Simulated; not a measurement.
# BCl+ (quartet): one geometry, many settings

What do other methods and options give for BCl+ (quartet) at this geometry, and how long do they take?

Program: an electronic-structure code, Gaussian basis. Level of theory: the settings change from run to run. These are calculated values, not measurements.

15 further runs of the same task are left out: 3 that didn't finish, 12 set aside as unsound or not needed.

### Step 1. What is computed

The geometry is a PBE0/def2-TZVP stationary point (not a proven minimum) of the parent state, kept for this charge and spin.

2 atoms, charge 1, spin multiplicity 4.

Atoms are counted from 1 here; the program's logs count them from 0.

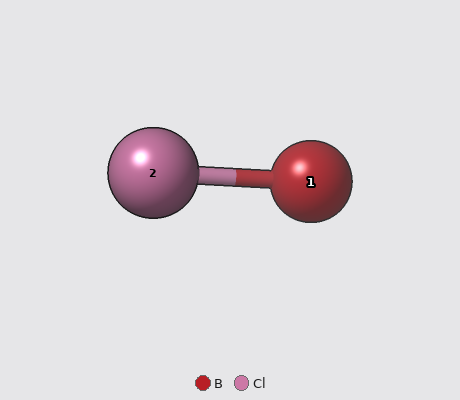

The structure; boron red, chlorine pink; atoms are numbered from 1 in the order of the file.

### Step 2. NEVPT4(SD)(3,7)/6-31G

Input file in.yaml:

```yaml
crystal:
  periodic: [false, false, false]
  atoms:
    - {symbol: B, position_ang: [0.000000, 0.000000, 0.000000]}
    - {symbol: Cl, position_ang: [0.000000, 0.000000, 1.696600]}
basis:
  gaussian: {orbitals: 6-31G, fitting: {mean_field: def2-universal-jkfit}}
total_charge: 1
magnetization: {spin_polarized: false, initial_magnetization: 3}
correlation: {method: fic_nevpt4_sd, electrons: valence, active_space: {window: {electrons: 3, orbitals: 7}}}
scf: {lower_state_search: full}
```

Command:

```bash
$ dft run in.yaml --threads 1 --pin off --events-out ev --progress --plain --max-ram 2393MiB
```

Standard output:

```text
Functional definition: HF
  name "HF"
  cite "Fock, Z. Phys. 61, 126 (1930) doi:10.1007/BF01340294"
  parent pbe
  exchange = exact_x
  correlation = 0
203 factors; integrals over basis functions are off by at most 1.8e-3 eV
mean field evaluation 1: about -13157.5381 eV, gradient 8.7e0 eV
mean field evaluation 2: about -13158.4887 eV, gradient 2.5e0 eV
mean field evaluation 4: about -13158.5854 eV, gradient 9.6e-2 eV
mean field evaluation 8: about -13158.6321 eV, gradient 3.3e-1 eV
mean field evaluation 16: about -13158.5854 eV, gradient 2.8e-2 eV
mean field evaluation 32: about -13158.8607 eV, gradient 5.2e-1 eV
mean field evaluation 64: about -13158.5854 eV, gradient 2.7e-5 eV
mean field evaluation 96: about -13158.1550 eV, gradient 9.8e0 eV
mean field -13158.86224419 eV, -483.5792680767 hartree, gradient 6.4e-6 eV, S^2 3.750000; 14 other end points of the search recorded, 0 dependent functions left out
reference -13158.86224419 eV, -483.5792680767 hartree; 12, 9 occupied and 10, 13 virtual orbitals, 203 factors
state -13158.90962662 eV, -483.5810093489 hartree
state -13158.90962662 eV, -483.5810093489 hartree; corrected -13160.19912602 eV, -483.6283975779 hartree
Total energy: -13160.19912602 eV, -483.6283975779 hartree
```

Wall time 1.6 s (1 thread of Arm Neoverse V2, shared host).

From the report: 19 determinants; active occupations 1.00, 1.00, 1.00, 0.00, 0.00, 0.00, 0.00.

### Step 3. MRCISD+Q(3,4)/6-31G

Input file in.yaml:

```yaml
crystal:
  periodic: [false, false, false]
  atoms:
    - {symbol: B, position_ang: [0.000000, 0.000000, 0.000000]}
    - {symbol: Cl, position_ang: [0.000000, 0.000000, 1.696600]}
basis:
  gaussian: {orbitals: 6-31G}
total_charge: 1
magnetization: {spin_polarized: false, initial_magnetization: 3}
correlation: {method: fic_mrcisd_q, electrons: all, active_space: {window: {electrons: 3, orbitals: 4}}}
scf: {lower_state_search: off}
```

The command is unchanged.

Standard output, cut to the lines that bear on the results:

```text
Functional definition: HF
  name "HF"
  cite "Fock, Z. Phys. 61, 126 (1930) doi:10.1007/BF01340294"
  parent pbe
[...]
266 factors; integrals over basis functions are off by at most 1.6e-4 eV
[...]
mean field -13158.58587568 eV, -483.5691117213 hartree, gradient 2.6e-6 eV, S^2 3.750000; 0 other end points of the search recorded, 0 dependent functions left out
reference -13158.58587568 eV, -483.5691117213 hartree; 12, 9 occupied and 10, 13 virtual orbitals, 266 factors
state -13158.86263317 eV, -483.5792823716 hartree
contracted CI cycle   1: correlation 0.00000000 eV, 0.0000000000 hartree, residual 1.06e1 eV
contracted CI cycle   2: correlation -1.36552507 eV, -0.0501821208 hartree, residual 2.06e0 eV
contracted CI cycle   3: correlation -1.43453409 eV, -0.0527181553 hartree, residual 6.08e-1 eV
contracted CI cycle   4: correlation -1.44477379 eV, -0.0530944575 hartree, residual 3.12e-1 eV
contracted CI cycle   5: correlation -1.45029192 eV, -0.0532972450 hartree, residual 3.31e-1 eV
contracted CI cycle   6: correlation -1.45473905 eV, -0.0534606739 hartree, residual 2.50e-1 eV
contracted CI cycle   7: correlation -1.45573196 eV, -0.0534971627 hartree, residual 7.75e-2 eV
contracted CI cycle   8: correlation -1.45582466 eV, -0.0535005694 hartree, residual 2.13e-2 eV
contracted CI cycle   9: correlation -1.45583266 eV, -0.0535008634 hartree, residual 7.98e-3 eV
contracted CI cycle  10: correlation -1.45583351 eV, -0.0535008946 hartree, residual 2.25e-3 eV
state -13158.86263317 eV, -483.5792823716 hartree; corrected -13160.39321175 eV, -483.6355300970 hartree
WARN: 1 active orbitals are nearly empty or full. The corrections depend on them more than the energy does, and are more stable in an active space without them
Total energy: -13160.39321175 eV, -483.6355300970 hartree
Checks for a lower state left out: stability, starts, cluster_reference, orbital_swaps, neighbouring_geometries, increment
```

Run time: 0.54 s. Hardware: 1 thread of Arm Neoverse V2, shared host.

From the report: 3 determinants; active occupations 1.00, 1.00, 1.00, 0.00. The report marks this result as in doubt.

### Step 4. HF/aug-cc-pVDZ

Input file in.yaml:

```yaml
crystal:
  periodic: [false, false, false]
  atoms:
    - {symbol: B, position_ang: [0.000000, 0.000000, 0.000000]}
    - {symbol: Cl, position_ang: [0.000000, 0.000000, 1.696600]}
basis:
  gaussian: {orbitals: aug-cc-pVDZ}
total_charge: 1
magnetization: {spin_polarized: false, initial_magnetization: 3}
hamiltonian: {xc: hf}
output: {forces: true, orbitals: {seedname: orbitals}}
```

Launched as before.

Standard output, cut to the lines that bear on the results:

```text
Functional definition: HF
  name "HF"
  cite "Fock, Z. Phys. 61, 126 (1930) doi:10.1007/BF01340294"
  parent pbe
[...]
496 factors; integrals over basis functions are off by at most 7.5e-4 eV
[...]
mean field -13160.69594294 eV, -483.6466552628 hartree, gradient 1.5e-5 eV, S^2 3.750000; 3 other end points of the search recorded, 0 dependent functions left out
[...]
reference -13160.69594294 eV, -483.6466552628 hartree; 12, 9 occupied and 38, 41 virtual orbitals, 496 factors
Total energy: -13160.69594294 eV, -483.6466552628 hartree
Atom 0 at     0.000000     0.000000     0.000000 Å, force    -0.000000     0.000000    -4.305716 eV/Å
Atom 1 at     0.000000     0.000000     1.696600 Å, force     0.000000    -0.000000     4.305716 eV/Å
Dipole moment:    -0.000000    -0.000000    -0.169234 e Å
```

Run time: 0.63 s. Hardware: 1 thread of Arm Neoverse V2, shared host.

### Step 5. CCSD(T) on UHF/6-31G

Input file in.yaml:

```yaml
crystal:
  periodic: [false, false, false]
  atoms:
    - {symbol: B, position_ang: [0.000000, 0.000000, 0.000000]}
    - {symbol: Cl, position_ang: [0.000000, 0.000000, 1.696600]}
basis:
  gaussian: {orbitals: 6-31G, fitting: {mean_field: def2-universal-jkfit}}
total_charge: 1
magnetization: {spin_polarized: true, initial_magnetization: 3}
correlation: {method: ccsd_t, electrons: outside_noble_gas}
output: {forces: true}
```

Same command.

Standard output, cut to the lines that bear on the results:

```text
Functional definition: HF
  name "HF"
  cite "Fock, Z. Phys. 61, 126 (1930) doi:10.1007/BF01340294"
  parent pbe
[...]
203 factors; integrals over basis functions are off by at most 1.8e-3 eV
[...]
mean field -13158.88138853 eV, -483.5799716181 hartree, gradient 1.0e-6 eV, S^2 3.751677; 11 other end points of the search recorded, 0 dependent functions left out
determinant -13158.88138853 eV, -483.5799716181 hartree, with singles and doubles -13160.23737602 eV, -483.6298032393 hartree
determinant -13158.60881603 eV, -483.5699547638 hartree, with singles and doubles -13159.92928148 eV, -483.6184809740 hartree
determinant -13155.82269601 eV, -483.4675667415 hartree, with singles and doubles -13157.08931486 eV, -483.5141141255 hartree
determinant -13158.88138853 eV, -483.5799716181 hartree, with singles and doubles -13160.27458601 eV, -483.6311706815 hartree
determinant -13158.60881603 eV, -483.5699547638 hartree, with singles and doubles -13159.94003764 eV, -483.6188762557 hartree
6 core orbitals not correlated: weight in the atoms' cores, before any rotation towards them, 1.000 or more for the frozen orbitals, at most 0.000 for the correlated occupied ones
reference -13158.88138853 eV, -483.5799716181 hartree; 6, 3 occupied and 10, 13 virtual orbitals, 203 factors
second order -1.05823737 eV of doubles, -0.00000000 eV of singles
cycle   1  -1.39319962 eV  change   -2.1e-6 eV  update   3.5e-6
[...]
cycle   6  -1.39320048 eV  change    2.3e-7 eV  update   2.6e-7
perturbative correction -0.06721543 eV, -0.0024701215 hartree
[...]
Total energy: -13160.34180443 eV, -483.6336409128 hartree
Atom 0 at     0.000000     0.000000     0.000000 Å, force    -0.000000     0.000000    -5.879165 eV/Å
Atom 1 at     0.000000     0.000000     1.696600 Å, force     0.000000    -0.000000     5.879165 eV/Å
Dipole moment:    -0.000000     0.000000    -0.149473 e Å
```

Run time: 0.75 s. Hardware: 1 thread of Arm Neoverse V2, shared host.

From the report: ⟨S²⟩ of the determinant 3.752 (pure quartet: 3.75); correlation -1.4604 eV; T1 0.014; largest double amplitude 0.27.

### Step 6. BCCD(T) on UHF/cc-pVDZ

Input file in.yaml:

```yaml
crystal:
  periodic: [false, false, false]
  atoms:
    - {symbol: B, position_ang: [0.000000, 0.000000, 0.000000]}
    - {symbol: Cl, position_ang: [0.000000, 0.000000, 1.696600]}
basis:
  gaussian: {orbitals: cc-pVDZ}
total_charge: 1
magnetization: {spin_polarized: true, initial_magnetization: 3}
correlation: {method: bccd_t, electrons: outside_noble_gas}
scf: {lower_state_search: light}
```

Same command.

Standard output, cut to the lines that bear on the results:

```text
Functional definition: HF
  name "HF"
  cite "Fock, Z. Phys. 61, 126 (1930) doi:10.1007/BF01340294"
  parent pbe
[...]
329 factors; integrals over basis functions are off by at most 8.4e-4 eV
[...]
mean field -13160.74227017 eV, -483.6483577574 hartree, gradient 1.9e-6 eV, S^2 3.758640; 10 other end points of the search recorded, 0 dependent functions left out
determinant -13160.74227017 eV, -483.6483577574 hartree, with singles and doubles -13164.93714937 eV, -483.8025167243 hartree
determinant -13160.38854642 eV, -483.6353586493 hartree, with singles and doubles -13164.59718276 eV, -483.7900231821 hartree
determinant -13157.45234590 eV, -483.5274552704 hartree, with singles and doubles -13161.71023954 eV, -483.6839299754 hartree
determinant -13160.74227017 eV, -483.6483577574 hartree, with singles and doubles -13164.94169257 eV, -483.8026836838 hartree
determinant -13160.38854642 eV, -483.6353586493 hartree, with singles and doubles -13164.59981148 eV, -483.7901197858 hartree
6 core orbitals not correlated: weight in the atoms' cores, before any rotation towards them, 1.000 or more for the frozen orbitals, at most 0.000 for the correlated occupied ones
reference -13160.74227017 eV, -483.6483577574 hartree; 6, 3 occupied and 20, 23 virtual orbitals, 329 factors
second order -3.56015745 eV of doubles, -0.00000000 eV of singles
cycle   1  -4.19558031 eV  change    3.8e-3 eV  update   3.3e-3
[...]
cycle   9  -4.19539914 eV  change    1.4e-6 eV  update   5.2e-6
perturbative correction -0.10487071 eV, -0.0038539276 hartree
Total energy: -13165.04254003 eV, -483.8063897598 hartree
```

Wall time 1.5 s (1 thread of Arm Neoverse V2, shared host).

From the report: ⟨S²⟩ of the determinant 3.759 (pure quartet: 3.75); correlation -4.3003 eV; largest double amplitude 0.08.

### Step 7. CCSD on UHF/6-31G

Input file in.yaml:

```yaml
crystal:
  periodic: [false, false, false]
  atoms:
    - {symbol: B, position_ang: [0.000000, 0.000000, 0.000000]}
    - {symbol: Cl, position_ang: [0.000000, 0.000000, 1.696600]}
basis:
  gaussian: {orbitals: 6-31G}
total_charge: 1
magnetization: {spin_polarized: true, initial_magnetization: 3}
correlation: {method: ccsd, electrons: all, diis_vectors: 1}
accuracy: high
output: {forces: true}
```

The command is unchanged.

Standard output, cut to the lines that bear on the results:

```text
Functional definition: HF
  name "HF"
  cite "Fock, Z. Phys. 61, 126 (1930) doi:10.1007/BF01340294"
  parent pbe
[...]
446 factors; integrals over basis functions are off by at most 3.1e-9 eV
[...]
mean field -13158.88195491 eV, -483.5799924326 hartree, gradient 1.7e-8 eV, S^2 3.751676; 11 other end points of the search recorded, 0 dependent functions left out
determinant -13158.88195491 eV, -483.5799924326 hartree, with singles and doubles -13160.33110262 eV, -483.6332476283 hartree
determinant -13158.60943272 eV, -483.5699774267 hartree, with singles and doubles -13160.02318074 eV, -483.6219317083 hartree
determinant -13155.82329706 eV, -483.4675888297 hartree, with singles and doubles -13157.18178960 eV, -483.5175125096 hartree
determinant -13158.88195491 eV, -483.5799924326 hartree, with singles and doubles -13160.36650845 eV, -483.6345487688 hartree
determinant -13158.60943272 eV, -483.5699774267 hartree, with singles and doubles -13160.03330907 eV, -483.6223039175 hartree
reference -13158.88195491 eV, -483.5799924326 hartree; 12, 9 occupied and 10, 13 virtual orbitals, 446 factors
second order -1.15762570 eV of doubles, -0.00000000 eV of singles
cycle   1  -1.48455625 eV  change   -2.7e-6 eV  update   3.5e-6
[...]
cycle  33  -1.48455613 eV  change    2.5e-9 eV  update  7.9e-10
[...]
Total energy: -13160.36651105 eV, -483.6345488642 hartree
Atom 0 at     0.000000     0.000000     0.000000 Å, force     0.000000     0.000000    -5.962469 eV/Å
Atom 1 at     0.000000     0.000000     1.696600 Å, force    -0.000000    -0.000000     5.962469 eV/Å
Dipole moment:    -0.000000    -0.000000    -0.160995 e Å
```

It took 2.9 s on 1 thread of Arm Neoverse V2, shared host.

From the report: ⟨S²⟩ of the determinant 3.752 (pure quartet: 3.75); correlation -1.4846 eV; T1 0.009; largest double amplitude 0.26.

### Step 8. BCCD on ROHF/6-31G

Input file in.yaml:

```yaml
crystal:
  periodic: [false, false, false]
  atoms:
    - {symbol: B, position_ang: [0.000000, 0.000000, 0.000000]}
    - {symbol: Cl, position_ang: [0.000000, 0.000000, 1.696600]}
basis:
  gaussian: {orbitals: 6-31G, point_charges: [{charge: -0.50, position_ang: [3.738, -0.578, 0.399]}]}
total_charge: 1
magnetization: {spin_polarized: false, initial_magnetization: 3}
correlation: {method: bccd, electrons: outside_noble_gas, diis_vectors: 2}
scf: {lower_state_search: full}
```

Launched as before.

Standard output, cut to the lines that bear on the results:

```text
Functional definition: HF
  name "HF"
  cite "Fock, Z. Phys. 61, 126 (1930) doi:10.1007/BF01340294"
  parent pbe
[...]
266 factors; integrals over basis functions are off by at most 1.6e-4 eV
[...]
mean field -13160.74279518 eV, -483.6483770509 hartree, gradient 4.0e-10 eV, S^2 3.750000; 23 other end points of the search recorded, 0 dependent functions left out
[...]
determinant -13160.74279518 eV, -483.6483770509 hartree, with singles and doubles -13162.11085208 eV, -483.6986522148 hartree
determinant -13160.71508007 eV, -483.6473585394 hartree, with singles and doubles -13162.08329999 eV, -483.6976396942 hartree
determinant -13160.53619501 eV, -483.6407846348 hartree, with singles and doubles -13161.87410005 eV, -483.6899517383 hartree
determinant -13160.37403236 eV, -483.6348252672 hartree, with singles and doubles -13161.71052783 eV, -483.6839405700 hartree
[...]
determinant -13160.74279518 eV, -483.6483770509 hartree, with singles and doubles -13162.14538536 eV, -483.6999212893 hartree
determinant -13160.71508007 eV, -483.6473585394 hartree, with singles and doubles -13162.12162112 eV, -483.6990479697 hartree
determinant -13160.53619501 eV, -483.6407846348 hartree, with singles and doubles -13161.88179557 eV, -483.6902345432 hartree
determinant -13160.37403236 eV, -483.6348252672 hartree, with singles and doubles -13161.72623674 eV, -483.6845178616 hartree
6 core orbitals not correlated: weight in the atoms' cores, before any rotation towards them, 1.000 or more for the frozen orbitals, at most 0.000 for the correlated occupied ones
reference -13160.74279518 eV, -483.6483770509 hartree; 6, 3 occupied and 10, 13 virtual orbitals, 266 factors
second order -1.05384946 eV of doubles, -0.01340309 eV of singles
cycle   1  -1.39771024 eV  change    4.9e-3 eV  update   5.8e-3
[...]
cycle  13  -1.39452041 eV  change   -1.0e-5 eV  update   3.7e-6
Total energy: -13162.13731559 eV, -483.6996247308 hartree
```

Wall time 1.4 s (1 thread of Arm Neoverse V2, shared host).

From the report: correlation -1.3945 eV; largest double amplitude 0.26.

### Step 9. HF/6-31G

Input file in.yaml:

```yaml
crystal:
  periodic: [false, false, false]
  atoms:
    - {symbol: B, position_ang: [0.000000, 0.000000, 0.000000]}
    - {symbol: Cl, position_ang: [0.000000, 0.000000, 1.696600]}
basis:
  gaussian: {orbitals: 6-31G}
total_charge: 1
magnetization: {spin_polarized: true, initial_magnetization: 3}
hamiltonian: {xc: hf}
accuracy: high
output: {orbitals: {seedname: orbitals}}
```

Launched as before.

Standard output:

```text
Functional definition: HF
  name "HF"
  cite "Fock, Z. Phys. 61, 126 (1930) doi:10.1007/BF01340294"
  parent pbe
  exchange = exact_x
  correlation = 0
446 factors; integrals over basis functions are off by at most 3.1e-9 eV
mean field evaluation 1: about -13157.3656 eV, gradient 7.7e0 eV
mean field evaluation 2: about -13157.5167 eV, gradient 8.0e0 eV
mean field evaluation 4: about -13158.5710 eV, gradient 1.1e0 eV
mean field evaluation 8: about -13158.6094 eV, gradient 9.9e-5 eV
mean field evaluation 16: about -13158.6094 eV, gradient 1.4e-8 eV
mean field evaluation 32: about -13158.8820 eV, gradient 1.5e-8 eV
mean field evaluation 64: about -13158.6667 eV, gradient 3.6e-1 eV
mean field evaluation 96: about -13158.6094 eV, gradient 3.6e-2 eV
mean field -13158.88195491 eV, -483.5799924326 hartree, gradient 1.7e-8 eV, S^2 3.751676; 3 other end points of the search recorded, 0 dependent functions left out
reference -13158.88195491 eV, -483.5799924326 hartree; 12, 9 occupied and 10, 13 virtual orbitals, 446 factors
Total energy: -13158.88195491 eV, -483.5799924326 hartree
```

Run time: 0.27 s. Hardware: 1 thread of Arm Neoverse V2, shared host.

From the report: ⟨S²⟩ of the determinant 3.752 (pure quartet: 3.75).

### Step 10. BCCD on UHF/def2-mTZVP

Input file in.yaml:

```yaml
crystal:
  periodic: [false, false, false]
  atoms:
    - {symbol: B, position_ang: [0.000000, 0.000000, 0.000000]}
    - {symbol: Cl, position_ang: [0.000000, 0.000000, 1.696600]}
basis:
  gaussian: {orbitals: def2-mTZVP}
total_charge: 1
magnetization: {spin_polarized: true, initial_magnetization: 3}
correlation: {method: bccd, electrons: outside_noble_gas}
```

Launched as before.

Standard output, cut to the lines that bear on the results:

```text
Functional definition: HF
  name "HF"
  cite "Fock, Z. Phys. 61, 126 (1930) doi:10.1007/BF01340294"
  parent pbe
[...]
362 factors; integrals over basis functions are off by at most 1.0e-3 eV
[...]
mean field -13160.93539866 eV, -483.6554550984 hartree, gradient 1.4e-6 eV, S^2 3.758640; 11 other end points of the search recorded, 0 dependent functions left out
determinant -13160.93539866 eV, -483.6554550984 hartree, with singles and doubles -13165.19676268 eV, -483.8120573375 hartree
determinant -13160.59843785 eV, -483.6430720171 hartree, with singles and doubles -13164.87803297 eV, -483.8003442367 hartree
determinant -13157.63124919 eV, -483.5340298449 hartree, with singles and doubles -13161.95949641 eV, -483.6930899965 hartree
determinant -13160.93539866 eV, -483.6554550984 hartree, with singles and doubles -13165.22335342 eV, -483.8130345291 hartree
determinant -13160.59843785 eV, -483.6430720171 hartree, with singles and doubles -13164.89778786 eV, -483.8010702158 hartree
6 core orbitals not correlated: weight in the atoms' cores, before any rotation towards them, 1.000 or more for the frozen orbitals, at most 0.000 for the correlated occupied ones
reference -13160.93539866 eV, -483.6554550984 hartree; 6, 3 occupied and 29, 32 virtual orbitals, 362 factors
second order -3.68196072 eV of doubles, -0.00000000 eV of singles
cycle   1  -4.28404819 eV  change    3.9e-3 eV  update   3.3e-3
[...]
cycle   9  -4.28368751 eV  change    1.6e-7 eV  update   5.2e-6
Total energy: -13165.21908617 eV, -483.8128777108 hartree
```

Wall time 1.9 s (1 thread of Arm Neoverse V2, shared host).

From the report: ⟨S²⟩ of the determinant 3.759 (pure quartet: 3.75); correlation -4.2837 eV; largest double amplitude 0.07.

### Step 11. All runs side by side

Where basis and cores are those of an earlier FCI/6-31G run (-13160.4645 eV), and the state is the same kind, the miss against it is given. † marks a result that the program doubts.

```csv
level,correlated,functions,energy (eV),from FCI (meV),time
"NEVPT4(SD)(3,7)/6-31G",valence,22,-13160.1991,,1.6 s
"MRCISD+Q(3,4)/6-31G †",all,22,-13160.3932,,0.54 s
HF/aug-cc-pVDZ,,50,-13160.6959,,0.63 s
CCSD(T) on UHF/6-31G,outside noble gas,22,-13160.3418,122.7,0.75 s
BCCD(T) on UHF/cc-pVDZ,outside noble gas,32,-13165.0425,,1.5 s
CCSD on UHF/6-31G,all,22,-13160.3665,,2.9 s
BCCD on ROHF/6-31G (beside a point charge),outside noble gas,22,-13162.1373,,1.4 s
HF/6-31G,,22,-13158.8820,1582.6,0.27 s
BCCD on UHF/def2-mTZVP,outside noble gas,41,-13165.2191,,1.9 s
```

### Step 12. What came out

| quantity | value |
| --- | --- |
| runs | 9 |
| quickest | HF/6-31G, 0.27 s |
| slowest | CCSD on UHF/6-31G, 2.9 s |

**Reading.** Total energies in different bases, with other cores or another treatment of relativity can't be set against each other. CCSD on UHF/6-31G took 11 times as long as HF/6-31G; the jobs differ in more than the method. Hartree-Fock, CASSCF and CASCI lack dynamic correlation by design.
